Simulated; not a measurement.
# Mn₇BiO₁₂: which moments are parallel?

Mn₇BiO₁₂ in the monoclinic space group Cm. Collinear spins, PBEsol+U. Red arrows stand for moments up, blue ones for moments down; the arrows' direction in space is only a way to draw them. Other atoms are drawn small. Thin lines mark a cell that repeats in the calculation.

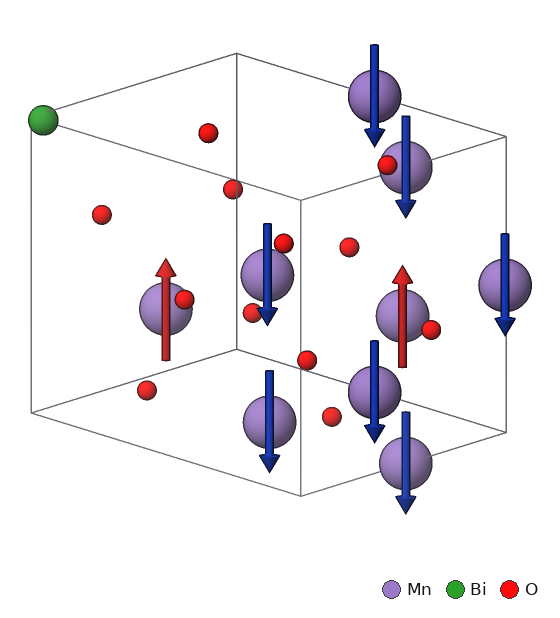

The Mn atoms carry 3.38 to 3.52 μB each, as the program attributes them to the atoms. Weaker moments, up to 0.10 μB on O, have no arrow. The moments don't cancel: 12.00 μB remain in this cell. Whether this order is the lowest in energy takes runs of other orders to tell.

Cost of the run (SCF, PBEsol+U, spin-polarised, Mn7BiO12, 20 atoms, k-mesh 4×4×4, cutoff 420 eV): 22 s of wall time on 16 threads of Arm Neoverse V2, shared host.
